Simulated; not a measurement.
**Molecular dynamics of C3H5F3 (part 1 of 2)**

The run: molecular dynamics of C3H5F3, SMILES CC(F)C(F)F. Method and program: RKS revPBE/6-31G*.

The geometry comes from this level: PBE0-D4/def2-TZVP. Figures and captions count atoms from 1; the log counts them from 0 in places.

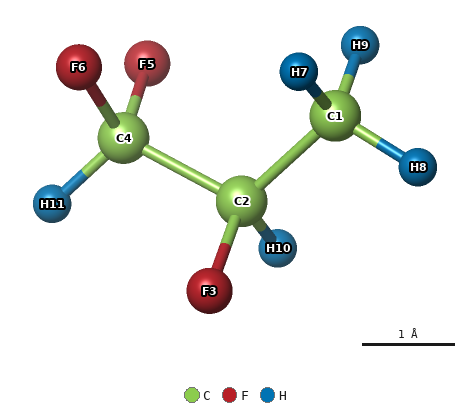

**Figure 1.** The input geometry (ball-and-stick view, seen at a tilt; atoms are numbered from 1 in the order of the input). Bond lengths as drawn: C–C 1.50 to 1.52 Å, C–F 1.35 to 1.38 Å and C–H 1.09 to 1.10 Å.

Summary

| quantity | value |
| --- | --- |
| outcome | finished |
| mean temperature over the second half | 708 K |
| trajectory | 30 steps, 30 fs |
| ensemble | nve |
| temperature in the input | 1500 K |
| time step | 1 fs |
| potential energy (last step) | −11338.0576 eV |
| SCF solution under orbital rotations (last step) | stable |
| largest force (length of the vector) (last step) | 3.687 eV/Å |
| dipole moment (last step) | 1.19 D |
| hardware | 4 threads of Arm Neoverse V1, 23 GiB of memory available, shared host |
| wall time | 37 s (CPU time 2.3 min) |
| peak memory | 0.49 GiB |

Notes

So short a trajectory is not equilibrated.

The input
```yaml
crystal:
  periodic: [false, false, false]
  atoms:
    - {symbol: C, position_ang: [-0.101428, 1.165709, -0.532037]}
    - {symbol: C, position_ang: [0.121699, -0.321255, -0.508343]}
    - {symbol: F, position_ang: [1.396389, -0.619213, -0.957788]}
    - {symbol: C, position_ang: [-0.010770, -0.936572, 0.872519]}
    - {symbol: F, position_ang: [-1.308095, -0.862011, 1.263832]}
    - {symbol: F, position_ang: [0.731552, -0.261990, 1.779066]}
    - {symbol: H, position_ang: [0.626260, 1.670678, 0.103384]}
    - {symbol: H, position_ang: [-0.002020, 1.536329, -1.552557]}
    - {symbol: H, position_ang: [-1.105318, 1.398103, -0.172370]}
    - {symbol: H, position_ang: [-0.586169, -0.841915, -1.162616]}
    - {symbol: H, position_ang: [0.303302, -1.984862, 0.887409]}
basis:
  gaussian: {orbitals: "6-31G*"}
hamiltonian: {xc: {name: revPBE}}
md: {timestep: 1 fs, n_steps: 30, ensemble: nve, temperature: 1500, initial_velocities: maxwell_boltzmann, seed: 12}
```

Run as:
```bash
dft run in.yaml --threads 4 --pin off --events-out ev --progress --plain --max-ram 10444MiB
```

What the program printed
```
Functional definition: revPBE
  name "revPBE"
  cite "Zhang & Yang, Phys. Rev. Lett. 80, 890 (1998) doi:10.1103/PhysRevLett.80.890"
  cite "Perdew, Burke & Ernzerhof, Phys. Rev. Lett. 77, 3865 (1996) doi:10.1103/PhysRevLett.77.3865"
  parameter kappa = 1.245
  parameter beta = 0.06672455060314922
  exchange = pbe_x(kappa = kappa, mu = beta*pi^2/3)
  correlation = pbe_c(beta = beta)
1101 factors; their error is unknown
mean field evaluation 1: about -11334.2054 eV, gradient 4.9e1 eV
mean field evaluation 2: about -11331.0448 eV, gradient 6.0e1 eV
mean field evaluation 4: about -11339.0741 eV, gradient 3.0e0 eV
mean field evaluation 8: about -11339.0810 eV, gradient 4.3e-2 eV
mean field evaluation 16: about -11338.9890 eV, gradient 5.7e-4 eV
mean field -11338.98895933 eV, -416.7001584127 hartree, gradient 4.3e-5 eV, S^2 0.000000; 0 other end points of the search recorded, 0 dependent functions left out
the calculation of the forces begins
reference -11338.98898122 eV, -416.7001592170 hartree; 25, 25 occupied and 75, 75 virtual orbitals, 1101 factors
md step     0: t =     0.00 fs  T =  1500.0 K  F+E_penalty+E_count = -11338.98895933 eV  E_kin = 1.745010 eV  conserved = -11337.24394935 eV  (27 SCF iters)
these checks for a lower state are left out or cut short: starts, cluster_reference, orbital_swaps, neighbouring_geometries, increment
1101 factors; their error is unknown
mean field -11338.71311975 eV, -416.6900214949 hartree, gradient 1.1e-5 eV, S^2 0.000000; 0 other end points of the search recorded, 0 dependent functions left out
the calculation of the forces begins
reference -11338.71314172 eV, -416.6900223024 hartree; 25, 25 occupied and 75, 75 virtual orbitals, 1101 factors
md step     1: t =     1.00 fs  T =  1278.3 K  F+E_penalty+E_count = -11338.71311975 eV  E_kin = 1.487152 eV  conserved = -11337.22596767 eV  (29 SCF iters)
[... from here on the SCF iterations and repeated set-up lines of each step are left out, up to the last step ...]
md step     2: t =     2.00 fs  T =   897.8 K  F+E_penalty+E_count = -11338.24025824 eV  E_kin = 1.044471 eV  conserved = -11337.19578698 eV  (30 SCF iters)
md step     3: t =     3.00 fs  T =   677.6 K  F+E_penalty+E_count = -11337.98902254 eV  E_kin = 0.788324 eV  conserved = -11337.20069886 eV  (30 SCF iters)
md step     4: t =     4.00 fs  T =   610.4 K  F+E_penalty+E_count = -11337.92267489 eV  E_kin = 0.710049 eV  conserved = -11337.21262587 eV  (30 SCF iters)
md step     5: t =     5.00 fs  T =   558.3 K  F+E_penalty+E_count = -11337.85910936 eV  E_kin = 0.649544 eV  conserved = -11337.20956548 eV  (30 SCF iters)
md step     6: t =     6.00 fs  T =   510.9 K  F+E_penalty+E_count = -11337.80283088 eV  E_kin = 0.594309 eV  conserved = -11337.20852180 eV  (30 SCF iters)
md step     7: t =     7.00 fs  T =   475.2 K  F+E_penalty+E_count = -11337.76464982 eV  E_kin = 0.552804 eV  conserved = -11337.21184573 eV  (30 SCF iters)
md step     8: t =     8.00 fs  T =   457.0 K  F+E_penalty+E_count = -11337.73310194 eV  E_kin = 0.531610 eV  conserved = -11337.20149228 eV  (30 SCF iters)
md step     9: t =     9.00 fs  T =   594.7 K  F+E_penalty+E_count = -11337.88250492 eV  E_kin = 0.691838 eV  conserved = -11337.19066661 eV  (30 SCF iters)
md step    10: t =    10.00 fs  T =   958.2 K  F+E_penalty+E_count = -11338.33210120 eV  E_kin = 1.114663 eV  conserved = -11337.21743805 eV  (30 SCF iters)
md step    11: t =    11.00 fs  T =  1266.5 K  F+E_penalty+E_count = -11338.71266160 eV  E_kin = 1.473413 eV  conserved = -11337.23924860 eV  (29 SCF iters)
md step    12: t =    12.00 fs  T =  1253.0 K  F+E_penalty+E_count = -11338.68993395 eV  E_kin = 1.457710 eV  conserved = -11337.23222355 eV  (30 SCF iters)
md step    13: t =    13.00 fs  T =  1003.8 K  F+E_penalty+E_count = -11338.37183408 eV  E_kin = 1.167773 eV  conserved = -11337.20406134 eV  (31 SCF iters)
md step    14: t =    14.00 fs  T =   828.4 K  F+E_penalty+E_count = -11338.16056873 eV  E_kin = 0.963696 eV  conserved = -11337.19687260 eV  (31 SCF iters)
md step    15: t =    15.00 fs  T =   819.0 K  F+E_penalty+E_count = -11338.16650507 eV  E_kin = 0.952761 eV  conserved = -11337.21374398 eV  (31 SCF iters)
md step    16: t =    16.00 fs  T =   813.5 K  F+E_penalty+E_count = -11338.16224177 eV  E_kin = 0.946423 eV  conserved = -11337.21581895 eV  (32 SCF iters)
md step    17: t =    17.00 fs  T =   740.6 K  F+E_penalty+E_count = -11338.07498348 eV  E_kin = 0.861585 eV  conserved = -11337.21339815 eV  (51 SCF iters)
md step    18: t =    18.00 fs  T =   611.5 K  F+E_penalty+E_count = -11337.92586031 eV  E_kin = 0.711351 eV  conserved = -11337.21450975 eV  (31 SCF iters)
md step    19: t =    19.00 fs  T =   453.3 K  F+E_penalty+E_count = -11337.73137569 eV  E_kin = 0.527356 eV  conserved = -11337.20401961 eV  (31 SCF iters)
md step    20: t =    20.00 fs  T =   412.5 K  F+E_penalty+E_count = -11337.67078369 eV  E_kin = 0.479827 eV  conserved = -11337.19095702 eV  (32 SCF iters)
md step    21: t =    21.00 fs  T =   597.8 K  F+E_penalty+E_count = -11337.90562882 eV  E_kin = 0.695432 eV  conserved = -11337.21019678 eV  (32 SCF iters)
md step    22: t =    22.00 fs  T =   816.5 K  F+E_penalty+E_count = -11338.17773517 eV  E_kin = 0.949853 eV  conserved = -11337.22788168 eV  (31 SCF iters)
md step    23: t =    23.00 fs  T =   848.6 K  F+E_penalty+E_count = -11338.21296805 eV  E_kin = 0.987268 eV  conserved = -11337.22570043 eV  (31 SCF iters)
md step    24: t =    24.00 fs  T =   719.1 K  F+E_penalty+E_count = -11338.04391804 eV  E_kin = 0.836614 eV  conserved = -11337.20730397 eV  (32 SCF iters)
md step    25: t =    25.00 fs  T =   642.2 K  F+E_penalty+E_count = -11337.94538212 eV  E_kin = 0.747049 eV  conserved = -11337.19833334 eV  (32 SCF iters)
md step    26: t =    26.00 fs  T =   712.0 K  F+E_penalty+E_count = -11338.04110962 eV  E_kin = 0.828348 eV  conserved = -11337.21276146 eV  (32 SCF iters)
md step    27: t =    27.00 fs  T =   796.4 K  F+E_penalty+E_count = -11338.14217545 eV  E_kin = 0.926458 eV  conserved = -11337.21571707 eV  (32 SCF iters)
md step    28: t =    28.00 fs  T =   821.2 K  F+E_penalty+E_count = -11338.16842118 eV  E_kin = 0.955312 eV  conserved = -11337.21310940 eV  (31 SCF iters)
md step    29: t =    29.00 fs  T =   795.3 K  F+E_penalty+E_count = -11338.13958677 eV  E_kin = 0.925160 eV  conserved = -11337.21442644 eV  (31 SCF iters)
these checks for a lower state are left out or cut short: starts, cluster_reference, orbital_swaps, neighbouring_geometries, increment
1101 factors; their error is unknown
mean field -11338.05759456 eV, -416.6659313887 hartree, gradient 1.2e-5 eV, S^2 0.000000; 0 other end points of the search recorded, 0 dependent functions left out
the calculation of the forces begins
reference -11338.05761653 eV, -416.6659321962 hartree; 25, 25 occupied and 75, 75 virtual orbitals, 1101 factors
1101 factors; their error is unknown
mean field evaluation 256: about -11338.1543 eV, gradient 2.6e-4 eV
mean field -11338.05759456 eV, -416.6659313887 hartree, gradient 1.1e-5 eV, S^2 0.000000; 1 other end points of the search recorded, 0 dependent functions left out
the calculation of the forces begins
reference -11338.05761653 eV, -416.6659321962 hartree; 25, 25 occupied and 75, 75 virtual orbitals, 1101 factors
md step    30: t =    30.00 fs  T =   729.7 K  F+E_penalty+E_count = -11338.05759456 eV  E_kin = 0.848856 eV  conserved = -11337.20873839 eV  (49 SCF iters)
```

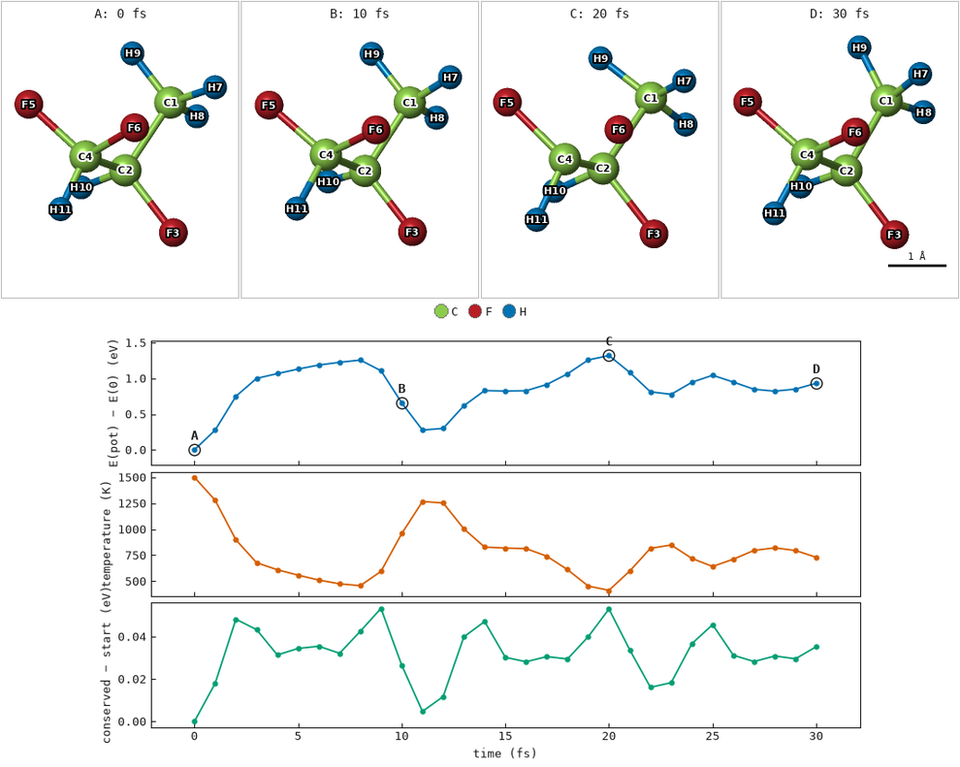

**Figure 2.** Frames of the molecular dynamics (ball-and-stick, seen at a tilt) above the curves, on which the letters mark them. The trajectory kept here has 31 frames over 30 fs. The temperature starts at 1500 K, ranges from 412 to 1500 K and averages 708 K over the second half. The potential energy ends 0.931 eV above its first value. The conserved quantity stays within 0.053 eV. After an unweighted best fit of the last frame on the first, the root-mean-square displacement is 0.20 Å, and H9 has moved furthest (0.46 Å).

```
Total energy: -11338.05761653 eV, -416.6659321962 hartree
Atom 0 at    -0.211633     1.176731    -0.606903 Å, force    -1.861777     1.206090    -1.892764 eV/Å
Atom 1 at     0.150322    -0.317723    -0.486432 Å, force    -1.433130     0.190974    -0.853186 eV/Å
Atom 2 at     1.429565    -0.627142    -0.982639 Å, force    -0.176678     0.525933     0.298006 eV/Å
Atom 3 at     0.004249    -0.902010     0.927202 Å, force     0.036555    -3.612251    -0.736063 eV/Å
Atom 4 at    -1.372431    -0.826124     1.224852 Å, force     1.108119     0.415628     0.478457 eV/Å
Atom 5 at     0.832509    -0.338113     1.860577 Å, force    -0.719256     0.343382    -0.074279 eV/Å
Atom 6 at     0.262218     1.703171     0.141079 Å, force     1.675466     1.555227     1.976940 eV/Å
Atom 7 at     0.034466     1.671947    -1.569587 Å, force     0.950410    -0.759861    -0.064732 eV/Å
Atom 8 at    -1.270611     1.684993    -0.596578 Å, force     0.774436    -2.210728     0.606728 eV/Å
Atom 9 at    -0.586081    -0.846300    -1.124185 Å, force     0.179027    -0.389217     0.160039 eV/Å
Atom 10 at     0.273724    -2.112937     0.898711 Å, force    -0.533171     2.734823     0.100856 eV/Å
Dipole moment:    -0.163024     0.075506    -0.169954 e Å
```

Trajectory as extended XYZ (Å, eV, eV/Å), 31 frames, from step=0 to step=30
```
11
Properties=species:S:1:pos:R:3:forces:R:3 step=0 time_fs=0.0 energy=-11338.98896 temperature=1500.0
C    -0.1014    1.1657   -0.5320   -0.1088   0.2236  -0.0585
C     0.1217   -0.3213   -0.5083   -0.2666  -0.1162  -0.0572
F     1.3964   -0.6192   -0.9578    0.9187  -0.1699  -0.3379
C    -0.0108   -0.9366    0.8725    0.1354  -0.3951  -0.2643
F    -1.3081   -0.8620    1.2638   -1.1724   0.0026   0.2815
F     0.7316   -0.2620    1.7791    0.7472   0.5607   0.7339
H     0.6263    1.6707    0.1034    0.2484   0.1814   0.2202
H    -0.0020    1.5363   -1.5526    0.0396   0.1768  -0.3582
H    -1.1053    1.3981   -0.1724   -0.3461   0.1195   0.1287
H    -0.5862   -0.8419   -1.1626   -0.3356  -0.1497  -0.2361
H     0.3033   -1.9849    0.8874    0.1402  -0.4339  -0.0521
11
Properties=species:S:1:pos:R:3:forces:R:3 step=1 time_fs=1.0 energy=-11338.71312 temperature=1278.3
C    -0.1057    1.1520   -0.5344    1.9990   1.6972   0.5585
C     0.1268   -0.3192   -0.5143   -1.0201  -0.4161   0.0512
F     1.3901   -0.6183   -0.9545    1.2640  -0.2517  -0.5070
C    -0.0081   -0.9326    0.8880   -0.6428   1.4676  -1.2942
F    -1.3050   -0.8623    1.2565   -1.5490   0.1655   0.4980
F     0.7353   -0.2690    1.7800    0.9994   1.0317   1.1337
H     0.6332    1.7302    0.1440   -0.8472  -0.8427  -0.9558
H    -0.0447    1.5446   -1.5475    0.4605   0.1046  -0.5186
H    -1.0782    1.4327   -0.2347   -1.6631   0.1024   0.8334
H    -0.6076   -0.7963   -1.2072    0.1220  -0.1687   0.3186
H     0.2803   -1.9219    0.9225    0.8773  -2.8898  -0.1179
11
Properties=species:S:1:pos:R:3:forces:R:3 step=2 time_fs=2.0 energy=-11338.24026 temperature=897.8
C    -0.1083    1.1397   -0.5363    2.8411   2.9554   0.7757
C     0.1310   -0.3176   -0.5202   -1.7038  -0.6612   0.1328
F     1.3845   -0.6175   -0.9516    1.5894  -0.3290  -0.6701
C    -0.0060   -0.9274    0.9025   -1.1968   2.5672  -2.2189
F    -1.3026   -0.8624    1.2494   -1.8687   0.3267   0.6895
F     0.7395   -0.2754    1.7816    1.2328   1.4914   1.5032
H     0.6320    1.7816    0.1755   -1.3354  -1.4905  -1.5962
H    -0.0829    1.5539   -1.5475    0.8459  -0.0344  -0.5080
H    -1.0671    1.4683   -0.2891   -2.2841  -0.0056   1.2429
H    -0.6278   -0.7522   -1.2488    0.5218  -0.2467   0.8013
H     0.2656   -1.8867    0.9565    1.3578  -4.5735  -0.1522
11
Properties=species:S:1:pos:R:3:forces:R:3 step=3 time_fs=3.0 energy=-11337.98902 temperature=677.6
C    -0.1086    1.1298   -0.5376    2.2762   4.2346   0.8188
C     0.1339   -0.3164   -0.5261   -2.2003  -0.8031   0.2629
F     1.3797   -0.6169   -0.9489    1.8754  -0.4018  -0.8143
C    -0.0048   -0.9202    0.9152   -1.0634   1.2571  -2.8518
F    -1.3012   -0.8624    1.2426   -2.0987   0.4785   0.8522
F     0.7444   -0.2811    1.7839    1.4065   1.8902   1.7949
H     0.6181    1.8187    0.1916   -1.4321  -1.8312  -1.8497
H    -0.1131    1.5628   -1.5523    1.1416  -0.2163  -0.3441
H    -1.0778    1.5039   -0.3315   -1.8172  -0.4118   1.2944
H    -0.6431   -0.7105   -1.2827    0.7779  -0.4003   1.1283
H     0.2640   -1.8952    0.9890    1.1341  -3.7960  -0.2915
11
Properties=species:S:1:pos:R:3:forces:R:3 step=4 time_fs=4.0 energy=-11337.92267 temperature=610.4
C    -0.1071    1.1232   -0.5382    0.9692   5.3860   0.6924
C     0.1351   -0.3159   -0.5317   -2.4568  -0.8298   0.4741
F     1.3758   -0.6165   -0.9467    2.0997  -0.4635  -0.9298
C    -0.0044   -0.9120    0.9256   -0.5247  -1.4531  -3.1490
F    -1.3008   -0.8621    1.2363   -2.2084   0.5980   0.9838
F     0.7499   -0.2859    1.7871    1.4806   2.1611   1.9604
H     0.5904    1.8383    0.1901   -1.2768  -1.9291  -1.8234
H    -0.1323    1.5697   -1.5604    1.3124  -0.3924  -0.0968
H    -1.1059    1.5355   -0.3616   -0.7574  -0.9934   1.1609
H    -0.6509   -0.6727   -1.3058    0.8633  -0.6130   1.2719
H     0.2732   -1.9401    1.0188    0.4988  -1.4708  -0.5446
11
Properties=species:S:1:pos:R:3:forces:R:3 step=5 time_fs=5.0 energy=-11337.85911 temperature=558.3
C    -0.1049    1.1210   -0.5383   -0.4003   5.9878   0.3374
C     0.1342   -0.3161   -0.5369   -2.4478  -0.7313   0.7854
F     1.3730   -0.6164   -0.9449    2.2416  -0.5040  -1.0111
C    -0.0045   -0.9049    0.9335   -0.0667  -3.6371  -3.2495
F    -1.3016   -0.8616    1.2305   -2.1945   0.6668   1.0860
F     0.7562   -0.2895    1.7913    1.4322   2.2621   1.9712
H     0.5505    1.8395    0.1711   -0.8819  -1.7492  -1.5073
H    -0.1390    1.5729   -1.5694    1.3523  -0.5151   0.1426
H    -1.1412    1.5576   -0.3806    0.2385  -1.4731   0.9828
H    -0.6504   -0.6407   -1.3168    0.7715  -0.8625   1.2241
H     0.2872   -1.9990    1.0433   -0.0450   0.5556  -0.7615
11
Properties=species:S:1:pos:R:3:forces:R:3 step=6 time_fs=6.0 energy=-11337.80283 temperature=510.9
C    -0.1029    1.1236   -0.5381   -1.6903   5.6655  -0.3480
C     0.1314   -0.3169   -0.5415   -2.1505  -0.4929   1.2169
F     1.3713   -0.6165   -0.9437    2.2861  -0.5167  -1.0561
C    -0.0047   -0.9008    0.9388    0.2104  -4.7659  -3.2341
F    -1.3035   -0.8607    1.2252   -2.0869   0.6867   1.1618
F     0.7633   -0.2920    1.7965    1.2631   2.2010   1.8294
H     0.5022    1.8239    0.1377   -0.1496  -1.1332  -0.7696
H    -0.1327    1.5711   -1.5770    1.2783  -0.5542   0.2969
H    -1.1743    1.5656   -0.3901    0.9112  -1.7173   0.7993
H    -0.6426   -0.6170   -1.3160    0.4975  -1.1277   0.9784
H     0.3008   -2.0526    1.0605   -0.3695   1.7546  -0.8749
11
Properties=species:S:1:pos:R:3:forces:R:3 step=7 time_fs=7.0 energy=-11337.76465 temperature=475.2
C    -0.1023    1.1307   -0.5382   -3.0708   4.1904  -1.5135
C     0.1269   -0.3180   -0.5451   -1.5598  -0.1253   1.7712
F     1.3708   -0.6168   -0.9429    2.2247  -0.5008  -1.0651
C    -0.0047   -0.9005    0.9415    0.3850  -5.0899  -3.1071
F    -1.3065   -0.8594    1.2205   -1.9202   0.6695   1.2122
F     0.7710   -0.2934    1.8026    0.9937   2.0121   1.5582
H     0.4524    1.7975    0.0970    1.0435   0.1203   0.5617
H    -0.1142    1.5639   -1.5818    1.1196  -0.4996   0.3228
H    -1.1986    1.5572   -0.3920    1.2642  -1.7258   0.6159
H    -0.6300   -0.6041   -1.3058    0.0557  -1.3821   0.5483
H     0.3108   -2.0894    1.0694   -0.5356   2.3313  -0.9046
11
Properties=species:S:1:pos:R:3:forces:R:3 step=8 time_fs=8.0 energy=-11337.73310 temperature=457.0
C    -0.1042    1.1412   -0.5395   -4.4196   1.8577  -2.9541
C     0.1211   -0.3193   -0.5473   -0.7542   0.3017   2.3692
F     1.3714   -0.6174   -0.9428    2.0603  -0.4592  -1.0390
C    -0.0043   -0.9043    0.9417    0.5124  -4.8805  -2.8684
F    -1.3104   -0.8579    1.2164   -1.7165   0.6246   1.2349
F     0.7792   -0.2937    1.8095    0.6555   1.7316   1.1936
H     0.4126    1.7722    0.0616    2.4863   1.7874   2.2694
H    -0.0850    1.5521   -1.5836    0.9077  -0.3582   0.2129
H    -1.2108    1.5322   -0.3880    1.3375  -1.5318   0.4396
H    -0.6169   -0.6044   -1.2904   -0.4663  -1.5829   0.0217
H     0.3157   -2.1039    1.0696   -0.6031   2.5095  -0.8798
```
